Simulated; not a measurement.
## Where F_i (4-fold void) puts its levels in the gap of ScF3 (Pm-3m)

Aim: at which Fermi levels does F_i (4-fold void) in ScF3 (Pm-3m) change its charge? The model is a cell of 48 host atoms with 1 F put in.

Main program and level: unnamed code; place-levels on PBEsol runs: charge-transition levels and formation energies with image-charge correction and potential alignment at the atomic sites.

### Step 1. The structure

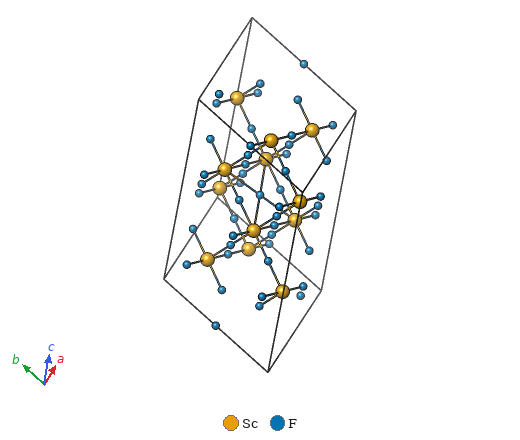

The cell as given, from a free direction (scandium orange, fluorine blue). Bonds to atoms that aren't drawn are left out. Some periodic images of atoms are drawn too.

The cell holds 49 atoms: 12 Sc and 37 F. Its edges and angles: a = 8.990 Å, b = 8.990 Å, c = 11.372 Å, α = 71.6°, β = 71.6°, γ = 66.4°. It derives from ScF3 (space group Pm-3m). Nearest the centre at fractional (0.251, 0.749, 0.375): F49 at 0.00 Å, F20 at 2.00 Å, F11 at 2.00 Å, F9 at 2.02 Å, F21 at 2.02 Å, Sc5 at 2.83 Å, Sc3 at 2.84 Å, Sc6 at 2.84 Å.

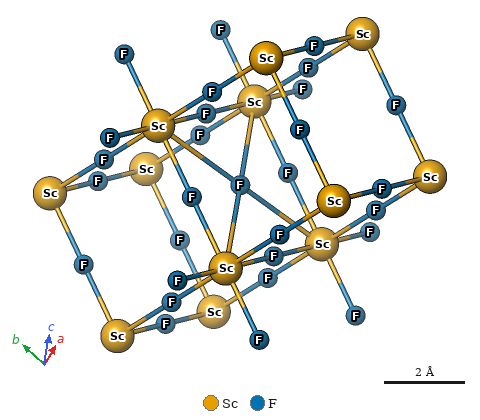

The atoms within 5 Å of the centre.

Structure file:

```xyz
49
Lattice="-2.8429 4.9241 6.9636 5.6859 0.0000 6.9636 5.6859 9.8483 0.0000" Properties=species:S:1:pos:R:3 pbc="T T T"
Sc    0.0000    0.0000    0.0000
Sc    2.8429    1.6414    2.3212
Sc    5.6859    3.2828    4.6424
Sc    0.0000    3.2828    4.6424
Sc    2.8429    4.9241    6.9636
Sc    5.6859    6.5655    9.2847
F     1.4215    0.8207    1.1606
F     4.2644    2.4621    3.4818
F     7.1074    4.1034    5.8030
F     1.4215    4.1034    5.8030
F     4.2644    5.7448    8.1241
F     4.2644    2.4621   10.4453
F     0.0000    4.9241    3.4818
F     2.8430    6.5655    5.8030
F     2.8430    3.2828    8.1241
F     0.0000    8.2069    8.1241
F     0.0000    4.9241   10.4453
F     2.8430    6.5655   12.7665
F     1.4215    2.4621    3.4818
F     4.2644    4.1034    5.8030
F     7.1074    5.7448    8.1241
F    -1.4215    4.1034    5.8030
F     1.4215    5.7448    8.1241
F     4.2644    7.3862   10.4453
Sc    2.8429    4.9241    0.0000
Sc    5.6859    6.5655    2.3212
Sc    8.5288    8.2069    4.6424
Sc    2.8429    8.2069    4.6424
Sc    5.6859    9.8483    6.9636
Sc    8.5288   11.4896    9.2847
F     4.2644    5.7448    1.1606
F     7.1074    7.3862    3.4818
F     9.9503    9.0276    5.8030
F     4.2644    9.0276    5.8030
F     7.1074   10.6690    8.1241
F     7.1074    7.3862   10.4453
F     2.8430    9.8483    3.4818
F     5.6859   11.4896    5.8030
F     5.6859    8.2069    8.1241
F     2.8430   13.1310    8.1241
F     2.8430    9.8483   10.4453
F     5.6859   11.4896   12.7665
F     4.2644    7.3862    3.4818
F     7.1074    9.0276    5.8030
F     9.9503   10.6689    8.1241
F     1.4215    9.0276    5.8030
F     4.2644   10.6689    8.1241
F     7.1074   12.3103   10.4453
F     5.6749    4.9241    6.9636
```

Known beforehand: the electronic dielectric constant, 2.25, and the static one, 8.33, computed on the host (DFPT, PBEsol).

The cell's shortest repeat is 9.0 Å.

### Step 2. What was run first

A transition level is the Fermi level at which two charge states cost the same, so each charge needs its own total energy, at its own relaxed structure.

Each atom starts 0.05 Å or so off its site in a random direction. Forces are taken at the zone centre alone. The cell holds 1 electron more than the neutral one, with a uniform background that keeps it neutral on the whole.

One state's input; the others differ in charge, spin, start and seed, and in occupations where the table says so.

Contents of qm1.relax/input.yaml:

```yaml
crystal:
  lattice:
    - [-2.84294526, 4.92412568, 6.96355379]
    - [5.68589051, 5.0e-08, 6.96355382]
    - [2.84294526, 4.92412563, -4.0e-08]
  atoms:
    - { symbol: Sc, position: [0.0, 0.0, 0.0] }
    - { symbol: Sc, position: [0.0, 0.33333333, 0.33333333] }
    - { symbol: Sc, position: [0.0, 0.66666667, 0.66666667] }
    - { symbol: Sc, position: [0.5, 0.16666667, 0.16666667] }
    - { symbol: Sc, position: [0.5, 0.5, 0.5] }
    - { symbol: Sc, position: [0.5, 0.83333333, 0.83333333] }
    - { symbol: F, position: [1.13e-06, 0.16666553, 0.1666678] }
    - { symbol: F, position: [1.13e-06, 0.49999887, 0.50000113] }
    - { symbol: F, position: [1.13e-06, 0.8333322, 0.83333447] }
    - { symbol: F, position: [0.50000113, 0.3333322, 0.33333447] }
    - { symbol: F, position: [0.50000113, 0.66666553, 0.6666678] }
    - { symbol: F, position: [0.50000113, 0.99999887, 1.13e-06] }
    - { symbol: F, position: [0.49999887, 1.13e-06, 0.50000113] }
    - { symbol: F, position: [0.49999887, 0.33333447, 0.83333447] }
    - { symbol: F, position: [0.49999887, 0.6666678, 0.1666678] }
    - { symbol: F, position: [0.99999887, 0.1666678, 0.6666678] }
    - { symbol: F, position: [0.99999887, 0.50000113, 1.13e-06] }
    - { symbol: F, position: [0.99999887, 0.83333447, 0.33333447] }
    - { symbol: F, position: [0.25, 0.25, 0.24999773] }
    - { symbol: F, position: [0.25, 0.58333333, 0.58333107] }
    - { symbol: F, position: [0.25, 0.91666667, 0.9166644] }
    - { symbol: F, position: [0.75, 0.08333333, 0.08333107] }
    - { symbol: F, position: [0.75, 0.41666667, 0.4166644] }
    - { symbol: F, position: [0.75, 0.75, 0.74999773] }
  supercell: [1, 1, 2]
  defects:
    - { interstitial: { symbol: F, position: [0.250965, 0.749035, 0.374517] } }
total_charge: -1
basis:
  ecutwfc: 420
  xc_grid: 2
hamiltonian:
  xc: pbesol
kpoints:
  mp_grid: { grid: [1, 1, 1] }
scf:
  occupations: { method: fixed }
  max_iter: 100
output:
  forces: true
  charged_corrections: { epsilon: 2.25, static_epsilon: 8.33 }
relax:
  f_tol: 0.02
  max_steps: 80
  random_displacement: { amplitude: 0.05, seed: 3554 }
checkpoint:
  write: "../qm1.relax.run"
  compress: false
  write_wavefunctions: true
  write_every: 100000
```

Command:

```bash
$ dft run input.yaml --threads 4 --pin off --max-ram 6594MiB --backend cpu --events-out ev --progress --plain --runs-dir out
```

The relaxed structure is kept and the sampling changed to a 2×2×2 shifted mesh.

The run of this state that the levels use, under PBEsol:

Contents of qm1.point/input.yaml:

```yaml
crystal:
  checkpoint: "../qm1.relax.run"
  host: checkpoint
total_charge: -1
basis:
  ecutwfc: 420
  xc_grid: 2
hamiltonian:
  xc: pbesol
kpoints:
  mp_grid: { grid: [2, 2, 2], shift: [0.5, 0.5, 0.5] }
scf:
  occupations: { method: fermi_dirac, width: 0.01 }
  max_iter: 100
output:
  forces: true
  eigenvalues: true
  charged_corrections:
    epsilon: 2.25
    static_epsilon: 8.33
    defect_position: [0.250965, 0.749035, 0.374517]
  eigenstates: { localisation: true }
  populations: true
  band_densities: [{ bands: [v1, v1] }, { bands: [c1, c1] }]
  write_density: true
  write_potential: true
  volumetric_format: npy
checkpoint:
  read: "../qm1.relax.run"
  write: "../qm1.point.run"
  compress: false
  write_wavefunctions: false
  write_every: 100000
```

Relaxations under PBEsol at the zone centre alone; times on 4 threads of Arm Neoverse V2, shared host:

```
charge  moment (μB)  occupations        outcome  steps  largest displacement against the far atoms (Å)  time
    −1            0        fixed      converged     16                                            1.56  60 s
     0            1        fixed      converged     14                                            1.08  97 s
    +1            0        fixed  not converged      -                                               -  20 s
    +1            0  fermi-dirac      converged     11                                            0.47  50 s
```

Single points under PBEsol at a 2×2×2 shifted mesh; times on 4 threads of Arm Neoverse V2, shared host:

```
charge  moment (μB)  occupations    outcome  time
    −1            0  fermi-dirac  converged  36 s
     0            1  fermi-dirac  converged  77 s
    +1            0  fermi-dirac  converged  41 s
```

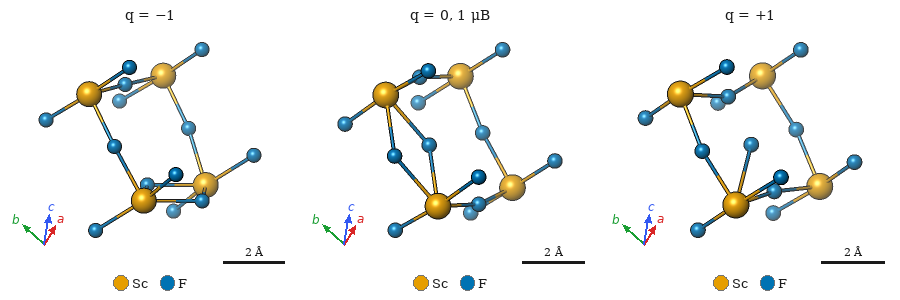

The structures near the centre after relaxation with PBEsol, by charge.

Distances (Å) from F49 to the nearest atoms after relaxation with PBEsol:

```
charge  moment (μB)       1.       2.       3.      4.       5.       6.
    −1            0  Sc 2.06  Sc 2.07   F 2.31  F 2.56   F 2.57   F 2.60
     0            1   F 1.91  Sc 2.19  Sc 2.26  F 2.52   F 2.54   F 2.84
    +1            0   F 1.68   F 1.71   F 2.44  F 2.46  Sc 2.76  Sc 2.96
```

### Step 3. place-levels, PBEsol

A charged cell interacts with its images and the background, and its potential has another zero than the host's. place-levels removes the first by a point-charge model, screened by the static dielectric constant since the ions have relaxed around the charge, and the second by comparing potentials at atoms far from the defect.

The host is a run of the defect-free crystal in the same cutoffs, grids and k-points, so that basis and sampling errors cancel in part in the differences. The host is run in a cell of 24 atoms on a matching mesh. Its band edges are searched through the zone by a band path, so the gap is smaller than, or equal to, that on the mesh. Chemical potentials are energies per atom of F (F2 molecule), run with the same functional and cutoff.

Contents of levels.point.yaml:

```yaml
host:
  run: host.point.run
states: [qm1.point.run, q0_M1.point.run, qp1.point.run]
geometry_from:
  qm1.point.run: qm1.relax.run
  q0_M1.point.run: q0_M1.relax.run
  qp1.point.run: qp1.relax_smeared.run
chemical_potentials:
  F:
    energy: -797.642924
    dataset: <sha256 of the dataset>
```

Command:

```bash
$ dft place-levels levels.point.yaml -- --threads 4 --pin off --max-ram 6594MiB
```

Numbers of over 12 decimals in the logs are rounded to 6 here.

The log of the run:

```text
[... repeated set-up lines and file paths are left out, and long positions are rounded to six places ...]
(+1/0) 0.051 eV beneath the valence edge, in the valence band
(0/-1) 1.068 eV above the valence edge, 5.195 eV under the conduction edge
formation energy of charge +1: +0.837 eV with the Fermi level at the valence edge
formation energy of charge 0: +0.786 eV with the Fermi level at the valence edge
formation energy of charge -1: +1.854 eV with the Fermi level at the valence edge
  edges by pbesol, gap 6.264 eV; the host is sampled to repeats of 19.70 Å
  the defect's cells are sampled to repeats of 19.70 Å, like sampling
  charge +1: -55038.7970 eV with its correction of +0.278 eV, at epsilon 8.33, aligned at sites: +0.0129 eV, mean over 32 atomic sites at or beyond 4.50 Å from the defect at [0.2510, 0.7490, 0.3745], with -0.038091 for the charge's moments and without [...]
  charge 0: +0.000 eV for its dipole among its images, +0.000 omitted
  charge -1: -55038.4626 eV with its correction of +0.022 eV, at epsilon 8.33, aligned at sites: +0.2431 eV, mean over 32 atomic sites at or beyond 4.50 Å from the defect at [0.2510, 0.7490, 0.3745], with +0.038228 for the charge's moments and without [...]
  of states[2] (qp1.point.run): how wide its charge is, is not read beside other atoms or cores, and a band state would take no correction. [...]
  of states[1] (q0_M1.point.run): its alignment with the host at atomic sites is doubtful: a part of the defect, F at [0.8867, 0.8681, 0.4344], stands 2.93 Å off the defect's place or the host's site by it, at or past 2.68 Å (0.6 of the 4.50 Å from which on [...]
  of states[0] (qm1.point.run): how wide its charge is, is not read beside other atoms or cores, and a band state would take no correction. [...]
```

It took 0.14 s on 4 threads of Arm Neoverse V2, shared host.

Levels between the charges placed, in eV above the valence top:

```
        gap (eV)  (+1/0)  (0/−1)
PBEsol      6.26   -0.05    1.07
```

Corrections by state:

```
charge  moment (μB)  image terms and alignment (eV)  band filling (eV)  ε used  over the lowest of its charge, as the program ranks them, band filling apart (eV)
    +1          0.0                           0.278                  -    8.33                                                                              0.000
     0          1.0                           0.000                  -       -                                                                              0.000
    −1          0.0                           0.022                  -    8.33                                                                              0.000
```

From the program's caveats on the states, each cut to its opening words:

- charge +1, −1: how wide its charge is, is not read beside other atoms or cores, and a band state would take no correction
- charge +1: its alignment with the host at atomic sites is doubtful: the mean over the far sites moves by -0.1129 eV from their farther parts to their nearer, more than [...]
- charge +1: its displacements don't fall off away from the defect: farther atoms stand 0.095 Å off the host's places
- charge 0 (1 μB): its alignment with the host at atomic sites is doubtful: a part of the defect, F at [0.8867, 0.8681, 0.4344], stands 2.93 Å off the defect's place or the [...]
- charge −1: its alignment with the host at atomic sites is doubtful: a part of the defect, F at [0.2491, 0.4518, 0.3381], stands 2.84 Å off the defect's place or the [...]
- charge −1: its displacements don't fall off away from the defect: farther atoms stand 0.064 Å off the host's places

Chemical potentials of the elements' reference phases, run alike. Formation energies (elemental references), with the Fermi level at the valence top and at the conduction bottom (gap 6.26 eV):

```
charge  at valence top (eV)  at conduction bottom (eV)  correction included (eV)
    +1                 0.84                       7.10                      0.28
     0                 0.79                       0.79                      0.00
    −1                 1.85                      -4.41                      0.02
```

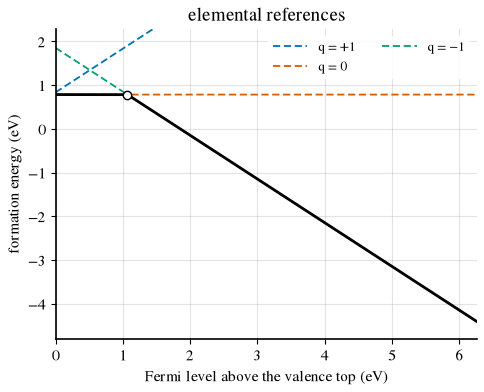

Formation energy against Fermi level; the thick line follows the lowest charge state and circles mark the transition levels.

The charge transition levels (eV, zero at the valence-band top of the host):

```
                   conduction bottom  valence top
F_i (4-fold void)               6.26         0.00
```

```
                    level  energy (eV)
F_i (4-fold void)  (+1/0)        -0.05
F_i (4-fold void)  (0/−1)         1.07
```

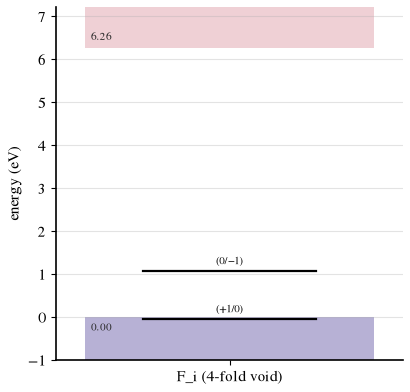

Charge transition levels. Shaded: valence and conduction bands.

### Step 4. What came out

```
gap of the host                                                             : 6.26 eV (PBEsol)
level (plus 1/0)                                                            : 0.05 eV below the valence top
level (0/minus 1)                                                           : 1.07 eV above the valence top
lowest of the charges placed, just above the valence top (0.02 eV)          : 0
lowest of the charges placed, just below the conduction bottom (0.02 eV)    : −1
lowest formation energy at mid-gap of the charges run, elemental references : -1.28 eV
```

Of the charges placed (−1, 0 and +1), the lowest changes at 1.07 eV (0/−1) above the valence top, in a gap of 6.26 eV. (+1/0) lies 0.05 eV from a band edge, less than the doubt on such levels. Charges below −1 were not placed, so these runs say nothing of levels that involve them. States placed: +1 at 0 μB; 0 at 1 μB; −1 at 0 μB. Other spin states or structures, where not listed, weren't placed. At charge −1 and 0 the atom put in ends up to 1.5 Å from its starting place, so the name tells the start alone and the levels can join different sites. The program doubts the alignment of potentials for at least one state, a sign that the cell is small. What this leaves open: the images are only 9.0 Å apart; PBEsol makes the gap too small and tends to spread out bound carriers; where a gas molecule sets a chemical potential or the host's formation energy, its binding is uncorrected.

[Logs are printed without paths, hosts, clocks, repeated set-up lines and the standing remarks that a program may print on its own settings, such as how far it seeks lower states.]

[Hosts, paths, dates, database ids (printed as entryN), source tags and the programs' standing remarks are cut or masked in the printed files.]

[Where a table of states has a column of steps, it counts the stored structures, which are thinned; the runs took as many ionic steps or more.]

[A defect's name tells the site on which it was built; relaxed atoms can leave that site.]

[For some hosts the program warned that the k-mesh of the response run may be too coarse for force constants and the static dielectric constant; such warnings are not shown here.]
